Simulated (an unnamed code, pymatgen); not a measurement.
# Which functional gets the lattice constants of Sn₂Pt right?

Sn₂Pt in the cubic space group Fm3̄m, a = 6.439 Å, as measured (Journal of Alloys Compd. 215, 175 (1994)). The cell and the atoms were relaxed at zero pressure with six functionals in the unnamed code.

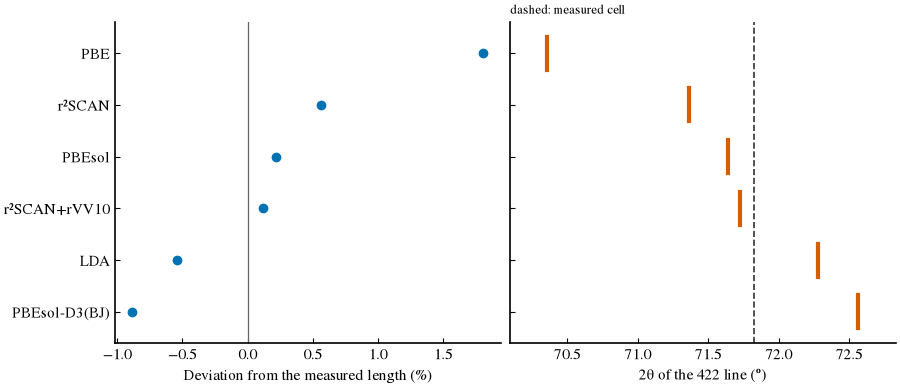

r²SCAN+rVV10 comes closest to the measured volume (+0.4 %); PBEsol-D3(BJ) gives the smallest cell (−2.6 %) and PBE the largest (+5.5 %). LDA, PBEsol and PBE follow in their usual order: LDA binds most strongly, PBE least. The dispersion correction in PBEsol-D3(BJ) makes the cell's volume 3.3 % smaller than with PBEsol alone. In a powder pattern that matters: with Cu Kα radiation (1.5418 Å) the (422) line stands at 71.82° for the measured cell and between 70.36° and 72.57° for the computed ones, a smaller cell giving the larger angle. The computed cells leave out thermal expansion and zero-point motion, which usually make a real cell slightly larger; the temperature of the measurement isn't recorded.

```
   functional  a (Å)  volume (%)
     measured  6.439            
PBEsol-D3(BJ)  6.382        −2.6
          LDA  6.404        −1.6
 r²SCAN+rVV10  6.447        +0.4
       PBEsol  6.453        +0.7
       r²SCAN  6.475        +1.7
          PBE  6.555        +5.5
```

What the underlying runs cost (Sn2Pt), all on 4 threads of Arm Neoverse V2, shared host:

| program | run | level | atoms | k-mesh | cutoff | wall time |
| --- | --- | --- | --- | --- | --- | --- |
| pymatgen | X-ray powder pattern | – | – | – | – | 1.4 s |
| unnamed code | cell relaxation | PBEsol | 3 | 9×9×9 | 420 eV | 3.5 s |
| unnamed code | cell relaxation | PBE | 3 | 9×9×9 | 420 eV | 4.5 s |
| unnamed code | cell relaxation | LDA | 3 | 9×9×9 | 420 eV | 3.5 s |
| unnamed code | cell relaxation | r2SCAN | 3 | 9×9×9 | 500 eV | 9.9 s |
| unnamed code | cell relaxation | r2SCAN+rVV10 | 3 | 9×9×9 | 500 eV | 11 s |
| unnamed code | cell relaxation | PBEsol-D3(BJ) | 3 | 9×9×9 | 420 eV | 3.8 s |
